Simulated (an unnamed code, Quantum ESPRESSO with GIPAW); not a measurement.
# SrH4N2: NMR parameters from first principles

The task is to compute NMR shifts of SrH4N2 site by site and to simulate its spectra.

Calculated with Quantum ESPRESSO with GIPAW 8.0dev (patched build); DFT, PBEsol, plane-wave PAW (pslibrary 1.0.0 recipes), scalar-relativistic, GIPAW; a patched development version of the program.

## (1) Set-up

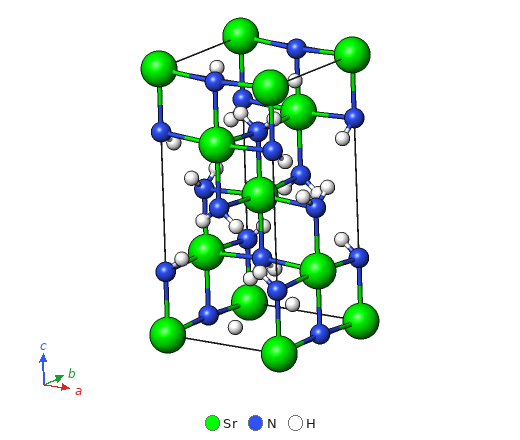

Start, viewed slightly off an axis; strontium green, nitrogen blue, hydrogen white. This picture shows the conventional cell, with its axes. Bonds to atoms that aren't drawn are left out. Some periodic images of atoms are drawn too.

The cell is an entry of the Crystallography Open Database; it need not be the form that is stable at ambient conditions.

This structure had its atoms relaxed beforehand (DFT, PBEsol, plane-wave PAW (pslibrary 1.0.0 recipes), Quantum ESPRESSO with GIPAW), starting from the database entry, since shieldings follow bond lengths closely.

## (2) Self-consistent run

First the ground state. The response equations take the occupied wavefunctions as exact, so conv_thr is set much tighter than for an energy. No empty states are asked for: the response is solved without them. The mesh has a spacing of 0.24 Å⁻¹ at most. The PAW files were made with ld1.x from the pslibrary 1.0.0 recipes, with GIPAW reconstruction switched on.

scf.in reads:

```
&control
  calculation = 'scf'
  prefix = 'x'
  outdir = './tmp/'
  pseudo_dir = './'
/
&system
  ibrav = 0
  nat = 14
  ntyp = 3
  ecutwfc = 55
  ecutrho = 340
  nbnd = 24
/
&electrons
  conv_thr = 1.0d-10
  mixing_beta = 0.7
  electron_maxstep = 100
/
ATOMIC_SPECIES
  Sr 87.620 Sr.pbesol-spn-kjpaw_psl.1.0.0-gipaw.UPF
  N 14.007 N.pbesol-n-kjpaw_psl.1.0.0-gipaw.UPF
  H 1.008 H.pbesol-kjpaw_psl.1.0.0-gipaw.UPF
CELL_PARAMETERS angstrom
  -2.72550000 2.72550000 5.45500000
  2.72550000 -2.72550000 5.45500000
  2.72550000 2.72550000 -5.45500000
ATOMIC_POSITIONS crystal
  Sr 0.75000000 0.25000000 0.50000000
  Sr -0.00000000 -0.00000000 -0.00000000
  N 0.76257392 0.76257392 -0.00000000
  N 0.51257392 0.01257392 0.50000000
  N 0.98742608 0.48742608 0.50000000
  N 0.23742608 0.23742608 0.00000000
  H 0.29589665 0.44537562 0.14947897
  H 0.19537562 0.54589665 0.64947897
  H 0.29589665 0.14641768 0.85052103
  H 0.89641768 0.54589665 0.35052103
  H 0.45410335 0.10358232 0.64947897
  H 0.55462438 0.70410335 0.85052103
  H 0.45410335 0.80462438 0.35052103
  H 0.85358232 0.70410335 0.14947897
K_POINTS automatic
  7 7 7 0 0 0
```

On the command line:

```sh
> mpirun -np 4 pw.x -nk 4 -in scf.in > scf.out
```

The program printed:

```text
[...]
as large as its charge; the limit is 4.5
     Functions over the limit replaced by smooth ones with the moment of the charge, as mend_augmentation asks: 2
     This moves results (see INPUT_PW). Waves and levels in the save fit builds from 8.0dev_s219 on
     using ibrav=0 with symmetry is DISCOURAGED, use correct ibrav instead

     bravais-lattice index     =            0
     lattice parameter (alat)  =      12.6221  a.u.
     unit-cell volume          =    1093.8146 (a.u.)^3
     number of atoms/cell      =           14
     number of atomic types    =            3
     number of electrons       =        48.00
     number of Kohn-Sham states=           24
     kinetic-energy cutoff     =      55.0000  Ry
     charge density cutoff     =     340.0000  Ry
     scf convergence threshold =      1.0E-10
     mixing beta               =       0.7000
     number of iterations used =            8  plain     mixing
     Exchange-correlation= SLA-PW-PSX-PSC
                           (   1   4  10   8   0   0   0)
[...]
Sr               10.00    87.62000     Sr( 1.00)
     N                 5.00    14.00700     N ( 1.00)
     H                 1.00     1.00800     H ( 1.00)

     16 Sym. Ops., with inversion, found ( 8 have fractional translation)
[...]
number of k points=    40
[...]
Dense  grid:   115749 G-vectors     FFT dimensions: (  80,  80,  80)

     Smooth grid:    60357 G-vectors     FFT dimensions: (  60,  60,  60)

     Check: negative core charge=   -0.000005

     Initial potential from superposition of free atoms

     starting charge      47.9858, renormalised to      48.0000
     Starting wfcs are   40 randomized atomic wfcs

     Self-consistent Calculation

     iteration #  1     ecut=    55.00 Ry     beta= 0.70
     Davidson diagonalization with overlap
     ethr =  1.00E-02,  avg # of iterations =  2.0

     total energy              =    -632.36502844 Ry
     estimated scf accuracy    <       3.09552858 Ry

     iteration #  2     ecut=    55.00 Ry     beta= 0.70
     Davidson diagonalization with overlap
     ethr =  6.45E-03,  avg # of iterations =  3.2

     total energy              =    -633.11880120 Ry
     estimated scf accuracy    <       3.61241482 Ry

     iteration #  3     ecut=    55.00 Ry     beta= 0.70
     Davidson diagonalization with overlap
     ethr =  6.45E-03,  avg # of iterations =  2.0

     total energy              =    -633.73070026 Ry
     estimated scf accuracy    <       0.03482380 Ry

[...]
total energy              =    -633.76096888 Ry
[...]
iteration # 14     ecut=    55.00 Ry     beta= 0.70
     Davidson diagonalization with overlap
     ethr =  4.94E-12,  avg # of iterations =  2.5

     total energy              =    -633.76096888 Ry
     estimated scf accuracy    <          1.7E-10 Ry

     iteration # 15     ecut=    55.00 Ry     beta= 0.70
     Davidson diagonalization with overlap
     ethr =  3.47E-13,  avg # of iterations =  3.4

     End of self-consistent calculation
     [one-electron energies left out]

!    total energy              =    -633.76096889 Ry
     total all-electron energy =    -13156.850831 Ry
     estimated scf accuracy    <          4.6E-11 Ry

     The total energy is the sum of the following terms:
     one-electron contribution =     -83.60350567 Ry
     hartree contribution      =      60.29016815 Ry
     xc contribution           =     -65.00826094 Ry
     ewald contribution        =    -139.14421224 Ry
     one-center paw contrib.   =    -406.29515818 Ry

     convergence has been achieved in  15 iterations
[...]
JOB DONE.
```

Run time: 92 s. Hardware: 4 MPI ranks of Arm Neoverse V1, shared host; peak memory 1 GiB.

It converged in 15 cycles to an estimated accuracy of 5e-11 Ry, on 40 irreducible k-points.

## (3) Shieldings

A uniform field breaks periodicity, so gipaw.x applies it as a wave of small q and takes the limit. It solves for the first-order states, builds the induced current and gets the field at each nucleus by Biot–Savart; the PAW spheres add what the smooth waves miss near the nuclei. pawproj makes the reconstruction use the PAW data sets' own projectors.

nmr.in reads:

```
&inputgipaw
  job = 'nmr'
  prefix = 'x'
  tmp_dir = './tmp/'
  restart_mode = 'from_scratch'
  verbosity = 'low'
  q_gipaw = 0.01
  spline_ps = .true.
  conv_threshold = 1.0d-11
  use_nmr_macroscopic_shape = .false.
  pawproj(1) = .true.
  pawproj(2) = .true.
  pawproj(3) = .true.
/
```

On the command line:

```sh
> mpirun -np 4 gipaw.x -in nmr.in > nmr.out
```

The program printed:

```text
[banner, memory and clock lines left out]
[a note of our patched build left out]

     Parallelizing q-star over 1 images

     IMPORTANT: XC functional enforced from input :
     Exchange-correlation= PBESOL
                           (   1   4  10   8   0   0   0)
     Any further DFT definition will be discarded
     Please, verify this is what you really want

     In N.pbesol-n-kjpaw_psl.1.0.0-gipaw.UPF the largest augmentation function (projectors 1 and 4, L = 1) is 9.4 times
     as large as its charge; the limit is 4.5
     Functions over the limit replaced by smooth ones with the moment of the charge, as in the saved run: 2

     Check: negative core charge=   -0.000005
[...]
projs nearly linearly dependent: l=0  n1,n2= 1, 2  s=  0.99265140
[...]
projs nearly linearly dependent: l=0  n1,n2= 1, 2  s=  0.99970544
[...]
alpha_pv=     65.4943 eV

     spline_ps is .false., expect some extrapolation errors

     q-space interpolation up to    66.00 Rydberg

     GIPAW job: nmr
     NMR macroscopic correction: no
[...]
Computing the magnetic susceptibility     isolve=0    ethr=  0.1000E-10
     Starting from scratch
     k-point #    1 of    40      pool #  1    cpu time:       1.5
[...]
End of magnetic susceptibility calculation

     f-sum rule (1st term):
           -50.3312          0.0000         -0.0000
            -0.0000        -50.3312         -0.0000
            -0.0000         -0.0000        -50.3276

     f-sum rule (2nd term):
            -0.6014          0.0000         -0.0000
             0.0000         -0.6014         -0.0000
            -0.0000          0.0000         -0.6048

     f-sum rule (should be   -50.9318):
           -50.9326          0.0000         -0.0000
            -0.0000        -50.9326         -0.0000
            -0.0000         -0.0000        -50.9324

[... susceptibilities left out ...]
     Contributions to the NMR chemical shifts: -------------------------------

     Macroscopic shape contribution in ppm:                    0.00
             0.0000          0.0000          0.0000
             0.0000          0.0000          0.0000
             0.0000          0.0000          0.0000

     Core contribution in ppm:

     Atom  1  Sr  pos: (  0.000000  0.408049  0.408348)  core sigma:        3439.71
     Atom  2  Sr  pos: (  0.000000  0.000000  0.000000)  core sigma:        3439.71
     Atom  3  N   pos: (  0.000000 -0.000000  1.245582)  core sigma:         235.22
     Atom  4  N   pos: (  0.000000  0.408049  0.020538)  core sigma:         235.22
     Atom  5  N   pos: (  0.000000  0.408049  0.796158)  core sigma:         235.22
     Atom  6  N   pos: (  0.000000 -0.000000  0.387810)  core sigma:         235.22
     Atom  7  H   pos: (  0.121989 -0.000000  0.483315)  core sigma:           0.00
     Atom  8  H   pos: (  0.408049  0.121989  0.074967)  core sigma:           0.00
     Atom  9  H   pos: (  0.286059  0.408049 -0.333381)  core sigma:           0.00
     Atom 10  H   pos: (  0.000000  0.286059  0.891663)  core sigma:           0.00
     Atom 11  H   pos: (  0.121989  0.408049 -0.074967)  core sigma:           0.00
     Atom 12  H   pos: (  0.408049  0.286059  0.333381)  core sigma:           0.00
     Atom 13  H   pos: (  0.286059 -0.000000  0.741729)  core sigma:           0.00
     Atom 14  H   pos: (  0.000000  0.121989  1.150077)  core sigma:           0.00

     Bare contribution in ppm:

     Atom  1  Sr  pos: (  0.000000  0.408049  0.408348)  bare sigma:          84.63
[...]
Atom  2  Sr  pos: (  0.000000  0.000000  0.000000)  bare sigma:          84.63
[...]
Atom  3  N   pos: (  0.000000 -0.000000  1.245582)  bare sigma:          18.68
[...]
Atom  4  N   pos: (  0.000000  0.408049  0.020538)  bare sigma:          18.68
[...]
Atom  5  N   pos: (  0.000000  0.408049  0.796158)  bare sigma:          18.68
[...]
Atom  6  N   pos: (  0.000000 -0.000000  0.387810)  bare sigma:          18.68
[...]
Atom  7  H   pos: (  0.121989 -0.000000  0.483315)  bare sigma:          23.21
[...]
Atom  8  H   pos: (  0.408049  0.121989  0.074967)  bare sigma:          23.21
[...]
Atom  9  H   pos: (  0.286059  0.408049 -0.333381)  bare sigma:          23.21
[...]
Atom 10  H   pos: (  0.000000  0.286059  0.891663)  bare sigma:          23.21
[...]
Atom 11  H   pos: (  0.121989  0.408049 -0.074967)  bare sigma:          23.21
[...]
Atom 12  H   pos: (  0.408049  0.286059  0.333381)  bare sigma:          23.21
[...]
Atom 13  H   pos: (  0.286059 -0.000000  0.741729)  bare sigma:          23.21
[...]
Atom 14  H   pos: (  0.000000  0.121989  1.150077)  bare sigma:          23.21
[...]
Diamagnetic contribution in ppm:

     Atom  1  Sr  pos: (  0.000000  0.408049  0.408348)  dia sigma:         -26.28
[...]
Atom  2  Sr  pos: (  0.000000  0.000000  0.000000)  dia sigma:         -26.28
[...]
Atom  7  H   pos: (  0.121989 -0.000000  0.483315)  para sigma:           0.00
[...]
Atom  8  H   pos: (  0.408049  0.121989  0.074967)  para sigma:           0.00
[...]
Atom  9  H   pos: (  0.286059  0.408049 -0.333381)  para sigma:           0.00
[...]
Atom 10  H   pos: (  0.000000  0.286059  0.891663)  para sigma:           0.00
[...]
Atom 11  H   pos: (  0.121989  0.408049 -0.074967)  para sigma:           0.00
[...]
Atom 12  H   pos: (  0.408049  0.286059  0.333381)  para sigma:           0.00
[...]
Atom 13  H   pos: (  0.286059 -0.000000  0.741729)  para sigma:           0.00
[...]
Atom 14  H   pos: (  0.000000  0.121989  1.150077)  para sigma:           0.00
[...]
Paramagnetic US occ-occ contribution in ppm:

     Atom  1  Sr  pos: (  0.000000  0.408049  0.408348)  para_oo sigma:          -3.07
[...]
Atom  2  Sr  pos: (  0.000000  0.000000  0.000000)  para_oo sigma:          -3.07
[...]
Atom  3  N   pos: (  0.000000 -0.000000  1.245582)  para_oo sigma:          -0.07
[...]
Atom  4  N   pos: (  0.000000  0.408049  0.020538)  para_oo sigma:          -0.07
[...]
Atom  5  N   pos: (  0.000000  0.408049  0.796158)  para_oo sigma:          -0.07
[...]
Atom  6  N   pos: (  0.000000 -0.000000  0.387810)  para_oo sigma:          -0.07
[...]
Atom  7  H   pos: (  0.121989 -0.000000  0.483315)  para_oo sigma:           0.00
[...]
Atom  8  H   pos: (  0.408049  0.121989  0.074967)  para_oo sigma:           0.00
[...]
Atom  9  H   pos: (  0.286059  0.408049 -0.333381)  para_oo sigma:           0.00
[...]
Atom 10  H   pos: (  0.000000  0.286059  0.891663)  para_oo sigma:           0.00
[...]
Atom 11  H   pos: (  0.121989  0.408049 -0.074967)  para_oo sigma:           0.00
[...]
Atom 12  H   pos: (  0.408049  0.286059  0.333381)  para_oo sigma:           0.00
[...]
Atom 13  H   pos: (  0.286059 -0.000000  0.741729)  para_oo sigma:           0.00
[...]
Atom 14  H   pos: (  0.000000  0.121989  1.150077)  para_oo sigma:           0.00
[...]
Paramagnetic US L_R Q_R contribution in ppm:

     Atom  1  Sr  pos: (  0.000000  0.408049  0.408348)  para_lq sigma:         808.36
[...]
Atom  2  Sr  pos: (  0.000000  0.000000  0.000000)  para_lq sigma:         808.36
[...]
Atom  3  N   pos: (  0.000000 -0.000000  1.245582)  para_lq sigma:         -52.37
[...]
Atom  4  N   pos: (  0.000000  0.408049  0.020538)  para_lq sigma:         -52.37
[...]
Atom  5  N   pos: (  0.000000  0.408049  0.796158)  para_lq sigma:         -52.37
[...]
Atom  6  N   pos: (  0.000000 -0.000000  0.387810)  para_lq sigma:         -52.37
[...]
Atom  7  H   pos: (  0.121989 -0.000000  0.483315)  para_lq sigma:           0.00
[...]
Atom  8  H   pos: (  0.408049  0.121989  0.074967)  para_lq sigma:           0.00
[...]
Atom  9  H   pos: (  0.286059  0.408049 -0.333381)  para_lq sigma:           0.00
[...]
Atom 10  H   pos: (  0.000000  0.286059  0.891663)  para_lq sigma:           0.00
[...]
Atom 11  H   pos: (  0.121989  0.408049 -0.074967)  para_lq sigma:           0.00
[...]
Atom 12  H   pos: (  0.408049  0.286059  0.333381)  para_lq sigma:           0.00
[...]
Atom 13  H   pos: (  0.286059 -0.000000  0.741729)  para_lq sigma:           0.00
[...]
Atom 14  H   pos: (  0.000000  0.121989  1.150077)  para_lq sigma:           0.00
[...]
Total NMR chemical shifts in ppm: ---------------------------------------
     (adopting the Simpson convention for anisotropy and asymmetry)-----------

     Atom  1  Sr  pos: (  0.000000  0.408049  0.408348)  Total sigma:        2561.20
          2575.1441          0.0000         -0.0000
            -0.0000       2575.1441         -0.0000
            -0.0000         -0.0000       2533.3102

     Sr      1    anisotropy:    -41.83    eta:    0.0000
[...]
Atom  2  Sr  pos: (  0.000000  0.000000  0.000000)  Total sigma:        2561.20
[... its tensor is left out ...]
     Atom  3  N   pos: (  0.000000 -0.000000  1.245582)  Total sigma:         147.01
           210.2695          0.0000          0.0000
             0.0000         74.4426          0.0000
             0.0000          0.0000        156.3310

     N       3    anisotropy:   -108.86    eta:    0.7432
[...]
Atom  4  N   pos: (  0.000000  0.408049  0.020538)  Total sigma:         147.01
[... its tensor is left out ...]
     Atom  5  N   pos: (  0.000000  0.408049  0.796158)  Total sigma:         147.01
[... its tensor is left out ...]
     Atom  6  N   pos: (  0.000000 -0.000000  0.387810)  Total sigma:         147.01
[... its tensor is left out ...]
     Atom  7  H   pos: (  0.121989 -0.000000  0.483315)  Total sigma:          24.28
            25.1036         -0.0000          2.3529
            -0.0000         21.9264         -0.0000
             4.8467         -0.0000         25.8002

     H       7    anisotropy:      7.19    eta:    0.0190
[...]
Atom  8  H   pos: (  0.408049  0.121989  0.074967)  Total sigma:          24.28
[... its tensor is left out ...]
     Atom  9  H   pos: (  0.286059  0.408049 -0.333381)  Total sigma:          24.28
[... its tensor is left out ...]
     Atom 10  H   pos: (  0.000000  0.286059  0.891663)  Total sigma:          24.28
[... its tensor is left out ...]
     Atom 11  H   pos: (  0.121989  0.408049 -0.074967)  Total sigma:          24.28
[... its tensor is left out ...]
     Atom 12  H   pos: (  0.408049  0.286059  0.333381)  Total sigma:          24.28
[... its tensor is left out ...]
     Atom 13  H   pos: (  0.286059 -0.000000  0.741729)  Total sigma:          24.28
[... its tensor is left out ...]
     Atom 14  H   pos: (  0.000000  0.121989  1.150077)  Total sigma:          24.28
[... its tensor is left out ...]
```

Elapsed: 19 min, on 4 MPI ranks; peak memory 0.68 GiB.

The f-sum rule is met to 8.0e-4 of 50.9 (0.002 %). Converged shieldings require that this miss be small, but a small miss does not prove them. This build smooths some augmentation functions of the files as it reads them, which, it says, moves results; by how much was not measured here.

From the symmetric part of each tensor, with principal values σ11 ≤ σ22 ≤ σ33: σ_iso is their mean, the span is σ33 − σ11 and the skew 3(σ_iso − σ22)/span. (gipaw.x prints an anisotropy in another convention.)

| site | atom no. | atoms in cell | σ_iso (ppm) | span (ppm) | skew |
| --- | --- | --- | --- | --- | --- |
| Sr | 1 | 2 | 2561 | 42 | -1.00 |
| N | 3 | 4 | 147.0 | 135.8 | -0.21 |
| H | 7 | 8 | 24.28 | 7.23 | 0.97 |

The macroscopic shape term is switched off. For a spherical sample the valence susceptibility of this run would add about 6 ppm to every site, a rough estimate, since the susceptibility converges slowly and lacks part of the PAW terms. Differences within the crystal don't depend on it, but shieldings of different compounds can't be compared to better than a few ppm without it.

An axis of order three or more runs through Sr, so two principal values coincide and the skew is ±1. In this run the largest span is that of N (site symmetry 2mm), with principal values 74.4, 156.3 and 210.3 ppm.

How the isotropic values are made up (ppm). The core part is that of the free atom's core; bare is the current of the smooth valence states; the last two are what the PAW spheres add to the diamagnetic and the paramagnetic current:

| site | core | bare | reconstruction, dia | reconstruction, para |
| --- | --- | --- | --- | --- |
| Sr | 3439.7 | 84.6 | -26.3 | -936.9 |
| N | 235.2 | 18.7 | 6.6 | -113.5 |
| H | 0.0 | 23.2 | 1.1 | 0.0 |

[end of part 1 of 2]

[Banner, clock, file and message-heading lines were taken out of the pw.x and gipaw.x logs.]

[Logs are printed without paths, hosts, clocks, repeated set-up lines and the standing remarks that a program may print on its own settings, such as how far it seeks lower states.]

[Hosts, paths, dates, database ids (printed as entryN), source tags and the programs' standing remarks are cut or masked in the printed files.]

[Where no reference line passes its bar on scatter, no shift is given, so a measured shift of this compound may stand uncompared.]
